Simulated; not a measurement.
# Ti$_{24}$SeO$_{29}$: single-point calculation (part 1 of 3)

- system: Ti$_{24}$SeO$_{29}$ (defect cell, 54 atoms in the cell)
- method: DFT PBE, scalar-relativistic, plane waves, PAW, spin-polarised

The structure derives from a Materials Project entry.

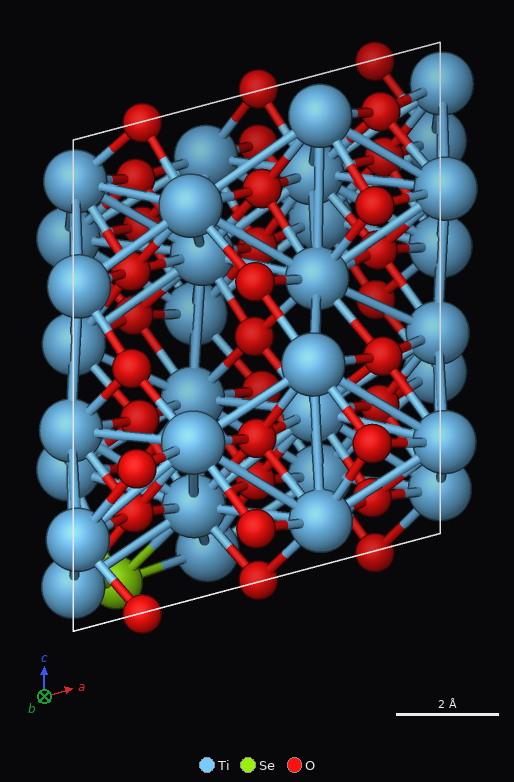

**Figure 1.** The input geometry (ball-and-stick view of the cell of the calculation, along the b axis). An atom can appear more than once, as a periodic image.

Input file:
```yaml
crystal:
  lattice:
    - [3.306168, -3.306168, -6.225856]
    - [-3.306168, 3.306168, -6.225856]
    - [6.612336, 6.612336, -4.150571]
  atoms:
    - { symbol: Ti, position: [0.6542651112, 0.0733346977, 0.4128451439] }
    - { symbol: Ti, position: [0.6730049857, 0.0550353366, 0.9152612305] }
    - { symbol: Ti, position: [0.9936916283, 0.404581282, 0.4099688322] }
    - { symbol: Ti, position: [1.0051756212, 0.3865327915, 0.9147532722] }
    - { symbol: Ti, position: [0.3260576231, 0.735165952, 0.4096024884] }
    - { symbol: Ti, position: [0.3615540268, 0.7127158464, 0.8936488575], spin: 0.2 }
    - { symbol: Ti, position: [0.9863012462, 0.7924038426, 0.3320340106], spin: 0.2 }
    - { symbol: Ti, position: [0.9861860379, 0.8141872937, 0.8023334134] }
    - { symbol: Ti, position: [0.3265651999, 0.129428644, 0.319156274] }
    - { symbol: Ti, position: [0.3197915201, 0.1506237819, 0.802694704] }
    - { symbol: Ti, position: [0.6568384905, 0.4616723841, 0.3182861358] }
    - { symbol: Ti, position: [0.6505543382, 0.4822819142, 0.8031741783] }
    - { symbol: Ti, position: [0.3287346611, 0.5425713298, 0.1895193256], spin: 0.2 }
    - { symbol: Ti, position: [0.3512785066, 0.5184887503, 0.6985515075] }
    - { symbol: Ti, position: [0.6731277065, 0.8644329282, 0.1825836414] }
    - { symbol: Ti, position: [0.674223982, 0.8451788611, 0.7068971997] }
    - { symbol: Ti, position: [0.0122234931, 0.2055126221, 0.1838187052] }
    - { symbol: Ti, position: [0.015393654, 0.1828742348, 0.6989146741] }
    - { symbol: Ti, position: [0.6746491727, 0.2635350113, 0.0903907845] }
    - { symbol: Ti, position: [0.6649545913, 0.2738466911, 0.5863905849] }
    - { symbol: Ti, position: [-0.0003958855, 0.5732315809, 0.0904096101], spin: 0.2 }
    - { symbol: Ti, position: [0.0013184513, 0.6069150376, 0.5844012536] }
    - { symbol: Ti, position: [0.3656711408, 0.9402872311, 0.0926769406], spin: 0.2 }
    - { symbol: Ti, position: [0.3332062068, 0.9440492321, 0.580406147] }
    - { symbol: Se, position: [0.1168209675, 0.8325021477, 0.0760394603], spin: 0.2 }
    - { symbol: O, position: [0.164819853, 0.7599041272, 0.6106695163] }
    - { symbol: O, position: [0.4982197525, 0.1122107495, 0.109663561] }
    - { symbol: O, position: [0.4954545227, 0.0924957758, 0.6127230839] }
    - { symbol: O, position: [0.8148957965, 0.4269834173, 0.1098228072] }
    - { symbol: O, position: [0.830800569, 0.4254715754, 0.6108472332] }
    - { symbol: O, position: [0.815207515, 0.0387654789, 0.2198482599] }
    - { symbol: O, position: [0.8219359192, 0.040780991, 0.7023131386] }
    - { symbol: O, position: [0.1655074414, 0.3644494018, 0.2082291663] }
    - { symbol: O, position: [0.15740353, 0.3755725261, 0.7014521489] }
    - { symbol: O, position: [0.4967244603, 0.6955219372, 0.207794884] }
    - { symbol: O, position: [0.5026397478, 0.7050209612, 0.6834515361] }
    - { symbol: O, position: [0.4999957645, 0.3044039688, 0.2935128273] }
    - { symbol: O, position: [0.5148070133, 0.289096838, 0.7987780705] }
    - { symbol: O, position: [0.8353518133, 0.6284102888, 0.2956620444] }
    - { symbol: O, position: [0.8473256612, 0.6217433523, 0.7969836401] }
    - { symbol: O, position: [0.1730672752, 0.9685366012, 0.2964317684] }
    - { symbol: O, position: [0.1884653478, 0.9553836659, 0.7872806575] }
    - { symbol: O, position: [0.1805612361, 0.5584703606, 0.3952772026] }
    - { symbol: O, position: [0.1695066984, 0.5706503023, 0.8880714657] }
    - { symbol: O, position: [0.5135592708, 0.8957051004, 0.3884528366] }
    - { symbol: O, position: [0.5041383262, 0.9085202443, 0.8913964016] }
    - { symbol: O, position: [0.8437493701, 0.2319342568, 0.3917678443] }
    - { symbol: O, position: [0.8379027997, 0.2384195567, 0.8910119978] }
    - { symbol: O, position: [0.5046910822, 0.4941310902, 0.0033504114] }
    - { symbol: O, position: [0.4936541576, 0.5010185644, 0.5018963423] }
    - { symbol: O, position: [0.8224199167, 0.8123393695, -0.0037329469] }
    - { symbol: O, position: [0.8247110648, 0.8410618198, 0.5109746135] }
    - { symbol: O, position: [0.1881555486, 0.1779469106, -0.0022919309] }
    - { symbol: O, position: [0.159215544, 0.1716206068, 0.5031831673] }
magnetization:
  spin_polarized: true
basis:
  ecutwfc: 420
  fft_grid_basis: typed
kpoints:
  mp_grid: { grid: [2, 2, 1] }
hamiltonian:
  xc: pbe
  pseudopotentials: { kind: paw }
scf:
  occupations: { method: gaussian, width: 0.05 }
output:
  forces: true
  stress: false
  eigenvalues: true
  bader: true
  write_density: true
  volumetric_format: npy
  populations: true
```

Command:
```bash
dft run input.yaml --threads 8 --pin off --max-ram 16384MiB --backend cpu --events-out ev --progress --plain --runs-dir out
```

What the program printed:
```
Engine: dft, x86_64-unknown-linux-gnu
Pseudopotentials: kind: paw
Pseudopotential: Ti, paw, valence charge 12, recommended cutoff 420 eV (normal), Ti.paw
Pseudopotential: Se, paw, valence charge 16, recommended cutoff 420 eV (normal), Se.paw
Pseudopotential: O, paw, valence charge 6, recommended cutoff 420 eV (normal), O.paw
Functional definition: PBE
  parameter kappa = 0.804
  parameter beta = 0.06672455060314922
  exchange = pbe_x(kappa = kappa, mu = beta*pi^2/3)
  correlation = pbe_c(beta = beta)
Crystal: 54 atoms, lattice volume = 544.426 Å³
Basis set: ecut = 420 eV, 10611 PW (Γ), exchange–correlation on 108×108×144 points (8 copies of the dense FFT grid, shifted against one another)
Bands: 294, of which v1, the nominal top of the filled ones, is band 239 counted from 1 (238 counted from 0)
Symmetry: 1 space group operations
Space group: P1 (ITA 1), of the structure as read, at distance tolerance 8.2e-5 Å
Magnetic group: BNS 1.1 (UNI 1), of the structure as read, at distance tolerance 8.2e-5 Å
k-points: 4
Non-local potential: Ti, projectors of the file, l = 0: 3, l = 1: 2, l = 2: 3, l = 3: 1
Non-local potential: Se, projectors of the file, l = 0: 2, l = 1: 2, l = 2: 3, l = 3: 1
Non-local potential: O, projectors of the file, l = 0: 2, l = 1: 2, l = 2: 1
PAW form: soft (Blöchl's): semilocal exchange-correlation on the pseudo side does not see the compensation charge
PAW one-centre angular grid: Ti, 590 points (default); XC on 64 Gauss nodes
PAW one-centre angular grid: Se, 590 points (default); XC on 64 Gauss nodes
PAW one-centre angular grid: O, 110 points (default); XC on 64 Gauss nodes
Initial density: superposition of atomic densities (chi_scale 0.1, normalization cell, long waves kept (reshape's long-wave potential 0.25 eV rms))
Starting moments: Σ|m| = 1.2 μB on 6 of 54 sites
Initial wavefunctions: pseudopotential atomic-orbital guess
Functional: x = pbe(κ = 0.804, μ = 0.2195149727645171), c = pbe(β = 0.06672455060314922)
SCF iter   1: F=—  HF=-81992.882518 eV  |F-HF|=—  |Δ(HF+E_count)|=         —  Δρ=4.86e-2 (↑4.75e-2 ↓4.86e-2)  dr2=6.53e1  dr2_m=8.80e-2  M=0.049 μB ∫|m|=0.163 μB  β_m=0.30  ethr=3.10e-3  ⟨swp⟩=5.0  Hψ=8849  notcnv=0  defer=2
Mixer restart at iter 1: flushing history
preconditioner: auto → Kerker (q_TF=auto, 2.670 Å⁻¹)  [metal: Δε(μ)=0.018 eV  Ē_g=9.331 eV  σ=0.050 eV  W_gap=0.20  n_scr=182 (ndim 8)  ℏωp=26.4 eV  f_vac=0.000  D(μ)=13.48/eV (n_scr^D=88)]
spin=Collinear: Kerker preconditioning applied to the charge; magnetization (m = ρ↑ − ρ↓) channel mixes plain (no charge-response kernel on spin).
SCF iter   2: F=—  HF=-81986.392215 eV  |F-HF|=—  |Δ(HF+E_count)|=    6.49e0  Δρ=2.49e-2 (↑2.28e-2 ↓2.49e-2)  dr2=1.93e1  dr2_m=4.28e-2  M=0.042 μB ∫|m|=0.165 μB  β_m=0.37  ethr=3.10e-3  ⟨swp⟩=2.1  Hψ=3601  notcnv=0  defer=368
preconditioner: auto → Resta (q_TF=auto, 2.670 Å⁻¹)  ε∞=8.2  [insulator: Δε(μ)=0.053 eV  Ē_g=9.846 eV  σ=0.050 eV  W_gap=0.55  n_scr=182 (ndim 8)  ℏωp=26.4 eV  f_vac=0.000  D(μ)=8.75/eV (n_scr^D=42)  ε∞_Penn≈8.2]
spin=Collinear: Resta preconditioning applied to the charge; magnetization (m = ρ↑ − ρ↓) channel mixes plain (no charge-response kernel on spin).
SCF iter   3: F=—  HF=-81986.612097 eV  |F-HF|=—  |Δ(HF+E_count)|=   2.20e-1  Δρ=1.64e-2 (↑1.53e-2 ↓1.64e-2)  dr2=1.16e1  dr2_m=1.63e-2  M=0.031 μB ∫|m|=0.148 μB  β_m=0.54  ethr=3.10e-3  ⟨swp⟩=2.4  Hψ=3117  notcnv=0  defer=368
SCF iter   4: F=—  HF=-81986.396712 eV  |F-HF|=—  |Δ(HF+E_count)|=   2.15e-1  Δρ=1.48e-2 (↑1.48e-2 ↓1.47e-2)  dr2=8.83e0  dr2_m=1.88e-3  M=0.017 μB ∫|m|=0.108 μB  β_m=0.50  ethr=2.42e-3  ⟨swp⟩=2.9  Hψ=3048  notcnv=0  defer=362
SCF iter   5: F=—  HF=-81985.474248 eV  |F-HF|=—  |Δ(HF+E_count)|=   9.22e-1  Δρ=8.49e-3 (↑8.49e-3 ↓8.47e-3)  dr2=3.32e0  dr2_m=7.04e-5  M=0.001 μB ∫|m|=0.058 μB  β_m=0.46  ethr=1.85e-3  ⟨swp⟩=2.5  Hψ=2795  notcnv=0  defer=368
SCF iter   6: F=—  HF=-81985.375266 eV  |F-HF|=—  |Δ(HF+E_count)|=   9.90e-2  Δρ=4.15e-3 (↑4.13e-3 ↓4.15e-3)  dr2=6.64e-1  dr2_m=8.98e-5  M=0.002 μB ∫|m|=0.039 μB  β_m=0.55  ethr=6.95e-4  ⟨swp⟩=3.2  Hψ=2744  notcnv=0  defer=354
SCF iter   7: F=—  HF=-81985.518245 eV  |F-HF|=—  |Δ(HF+E_count)|=   1.43e-1  Δρ=4.33e-3 (↑4.33e-3 ↓4.31e-3)  dr2=9.47e-1  dr2_m=2.43e-5  M=0.002 μB ∫|m|=0.023 μB  β_m=0.45  ethr=1.39e-4  ⟨swp⟩=2.5  Hψ=3182  notcnv=0  defer=354
SCF iter   8: F=—  HF=-81985.471769 eV  |F-HF|=—  |Δ(HF+E_count)|=   4.65e-2  Δρ=1.31e-3 (↑1.31e-3 ↓1.31e-3)  dr2=6.51e-2  dr2_m=1.38e-5  M=0.002 μB ∫|m|=0.019 μB  β_m=0.59  ethr=1.39e-4  ⟨swp⟩=2.0  Hψ=2534  notcnv=0  defer=354
SCF iter   9: F=—  HF=-81985.490661 eV  |F-HF|=—  |Δ(HF+E_count)|=   1.89e-2  Δρ=1.27e-3 (↑1.26e-3 ↓1.27e-3)  dr2=7.43e-2  dr2_m=3.45e-6  M=0.001 μB ∫|m|=0.011 μB  β_m=0.59  ethr=1.36e-5  ⟨swp⟩=2.0  Hψ=3257  notcnv=0  defer=354
SCF iter  10: F=—  HF=-81985.494102 eV  |F-HF|=—  |Δ(HF+E_count)|=   3.44e-3  Δρ=8.93e-4 (↑8.93e-4 ↓8.86e-4)  dr2=3.94e-2  dr2_m=1.85e-6  M=0.001 μB ∫|m|=0.008 μB  β_m=0.51  ethr=1.36e-5  ⟨swp⟩=2.0  Hψ=2676  notcnv=0  defer=354
SCF iter  11: F=—  HF=-81985.495085 eV  |F-HF|=—  |Δ(HF+E_count)|=   9.83e-4  Δρ=4.40e-4 (↑4.40e-4 ↓4.36e-4)  dr2=8.11e-3  dr2_m=4.54e-7  M=0.001 μB ∫|m|=0.007 μB  β_m=0.48  ethr=8.25e-6  ⟨swp⟩=2.0  Hψ=2468  notcnv=0  defer=354
SCF iter  12: F=—  HF=-81985.495982 eV  |F-HF|=—  |Δ(HF+E_count)|=   8.97e-4  Δρ=2.67e-4 (↑2.63e-4 ↓2.67e-4)  dr2=3.04e-3  dr2_m=1.93e-7  M=0.001 μB ∫|m|=0.005 μB  β_m=0.47  ethr=1.70e-6  ⟨swp⟩=2.2  Hψ=2548  notcnv=0  defer=352
SCF iter  13: F=—  HF=-81985.496365 eV  |F-HF|=—  |Δ(HF+E_count)|=   3.83e-4  Δρ=1.27e-4 (↑1.27e-4 ↓1.24e-4)  dr2=5.31e-4  dr2_m=1.25e-7  M=0.001 μB ∫|m|=0.004 μB  β_m=0.54  ethr=6.36e-7  ⟨swp⟩=2.0  Hψ=2506  notcnv=0  defer=352
SCF iter  14: F=—  HF=-81985.496706 eV  |F-HF|=—  |Δ(HF+E_count)|=   3.41e-4  Δρ=1.38e-4 (↑1.38e-4 ↓1.38e-4)  dr2=8.43e-4  dr2_m=5.38e-8  M=0.001 μB ∫|m|=0.003 μB  β_m=0.44  ethr=1.11e-7  ⟨swp⟩=2.0  Hψ=3208  notcnv=0  defer=352
SCF iter  15: F=—  HF=-81985.496778 eV  |F-HF|=—  |Δ(HF+E_count)|=   7.20e-5  Δρ=5.94e-5 (↑5.94e-5 ↓5.93e-5)  dr2=1.15e-4  dr2_m=3.37e-8  M=0.001 μB ∫|m|=0.003 μB  β_m=0.42  ethr=1.11e-7  ⟨swp⟩=2.0  Hψ=3190  notcnv=0  defer=352
SCF iter  16: F=—  HF=-81985.496815 eV  |F-HF|=—  |Δ(HF+E_count)|=   3.71e-5  Δρ=4.00e-5 (↑4.00e-5 ↓3.91e-5)  dr2=5.34e-5  dr2_m=2.40e-8  M=0.001 μB ∫|m|=0.003 μB  β_m=0.39  ethr=2.41e-8  ⟨swp⟩=2.0  Hψ=3134  notcnv=0  defer=352
SCF iter  17: F=—  HF=-81985.496833 eV  |F-HF|=—  |Δ(HF+E_count)|=   1.81e-5  Δρ=2.09e-5 (↑2.09e-5 ↓2.09e-5)  dr2=1.60e-5  dr2_m=1.76e-8  M=0.001 μB ∫|m|=0.002 μB  β_m=0.44  ethr=1.12e-8  ⟨swp⟩=2.0  Hψ=3084  notcnv=0  defer=352
SCF iter  18: F=—  HF=-81985.496842 eV  |F-HF|=—  |Δ(HF+E_count)|=   8.67e-6  Δρ=1.35e-5 (↑1.35e-5 ↓1.27e-5)  dr2=6.21e-6  dr2_m=1.27e-8  M=0.001 μB ∫|m|=0.002 μB  β_m=0.48  ethr=3.35e-9  ⟨swp⟩=2.0  Hψ=3140  notcnv=0  defer=352
SCF iter  19: F=—  HF=-81985.496844 eV  |F-HF|=—  |Δ(HF+E_count)|=   2.61e-6  Δρ=8.48e-6 (↑8.04e-6 ↓8.48e-6)  dr2=2.67e-6  dr2_m=7.63e-9  M=0.001 μB ∫|m|=0.002 μB  β_m=0.46  ethr=1.30e-9  ⟨swp⟩=2.0  Hψ=3226  notcnv=0  defer=352
SCF iter  20: F=—  HF=-81985.496844 eV  |F-HF|=—  |Δ(HF+E_count)|=   2.06e-7  Δρ=4.36e-6 (↑4.36e-6 ↓4.17e-6)  dr2=4.71e-7  dr2_m=5.91e-9  M=0.000 μB ∫|m|=0.002 μB  β_m=0.56  ethr=5.59e-10  ⟨swp⟩=2.0  Hψ=3094  notcnv=0  defer=352
SCF iter  21: F=—  HF=-81985.496845 eV  |F-HF|=—  |Δ(HF+E_count)|=   4.39e-7  Δρ=4.25e-6 (↑4.24e-6 ↓4.25e-6)  dr2=7.91e-7  dr2_m=4.30e-9  M=0.000 μB ∫|m|=0.001 μB  β_m=0.50  ethr=9.86e-11  ⟨swp⟩=2.0  Hψ=3189  notcnv=0  defer=352
SCF iter  22: F=—  HF=-81985.496845 eV  |F-HF|=—  |Δ(HF+E_count)|=   6.30e-8  Δρ=3.08e-6 (↑2.89e-6 ↓3.08e-6)  dr2=4.59e-7  dr2_m=3.54e-9  M=0.000 μB ∫|m|=0.001 μB  β_m=0.44  ethr=9.86e-11  ⟨swp⟩=2.0  Hψ=2984  notcnv=0  defer=352
SCF iter  23: F=—  HF=-81985.496845 eV  |F-HF|=—  |Δ(HF+E_count)|=   5.11e-8  Δρ=2.12e-6 (↑2.12e-6 ↓2.10e-6)  dr2=1.92e-7  dr2_m=2.68e-9  M=0.000 μB ∫|m|=0.001 μB  β_m=0.38  ethr=9.60e-11  ⟨swp⟩=1.9  Hψ=2403  notcnv=0  defer=352
SCF iter  24: F=—  HF=-81985.496845 eV  |F-HF|=—  |Δ(HF+E_count)|=   1.01e-8  Δρ=1.07e-6 (↑1.07e-6 ↓1.01e-6)  dr2=2.09e-8  dr2_m=1.92e-9  M=0.000 μB ∫|m|=0.001 μB  β_m=0.53  ethr=2.09e-11  ⟨swp⟩=14.9  Hψ=11074  notcnv=0
SCF iter  25: F=—  HF=-81985.496845 eV  |F-HF|=—  |Δ(HF+E_count)|=   9.05e-9  Δρ=1.12e-6 (↑1.00e-6 ↓1.12e-6)  dr2=3.90e-8  dr2_m=1.33e-9  M=0.000 μB ∫|m|=0.001 μB  β_m=0.57  ethr=4.37e-12  ⟨swp⟩=3.0  Hψ=4946  notcnv=0
SCF iter  26: F=—  HF=-81985.496845 eV  |F-HF|=—  |Δ(HF+E_count)|=   4.19e-9  Δρ=1.19e-6 (↑1.19e-6 ↓9.38e-7)  dr2=4.53e-8  dr2_m=9.21e-10  M=0.000 μB ∫|m|=0.001 μB  β_m=0.47  ethr=4.37e-12  ⟨swp⟩=2.6  Hψ=4303  notcnv=0
SCF iter  27: F=—  HF=-81985.496845 eV  |F-HF|=—  |Δ(HF+E_count)|=  5.53e-10  Δρ=6.51e-7 (↑5.06e-7 ↓6.51e-7)  dr2=1.33e-8  dr2_m=6.13e-10  M=0.000 μB ∫|m|=0.001 μB  β_m=0.60  ethr=4.37e-12  ⟨swp⟩=2.0  Hψ=4298  notcnv=0
SCF iter  28: F=-81985.496845 eV  HF=-81985.496845 eV  |F-HF|=3.26e-9  |Δ(HF+E_count)|=  1.46e-10  Δρ=5.06e-7 (↑5.06e-7 ↓3.32e-7)  dr2=3.80e-9  dr2_m=4.17e-10  M=0.000 μB ∫|m|=0.000 μB  ethr=2.79e-12  ⟨swp⟩=2.0  Hψ=4298  notcnv=0
SCF 1 converged in 28 iterations: F = -81985.496845 eV  dr2 = 3.80e-9
  greatest PAW one-centre occupation: 1.000 electrons in one spin orbital (limit 2), on the Se atom at site 24 (counted from 0), in its partial waves of l = 2
```

Cost: the run behind this (54 atoms in its input) took 2.1 min of wall time on 8 threads of Intel Xeon Platinum 8488C (Sapphire Rapids), with a peak memory of 5 GiB. The host was shared, and the program was a development build.
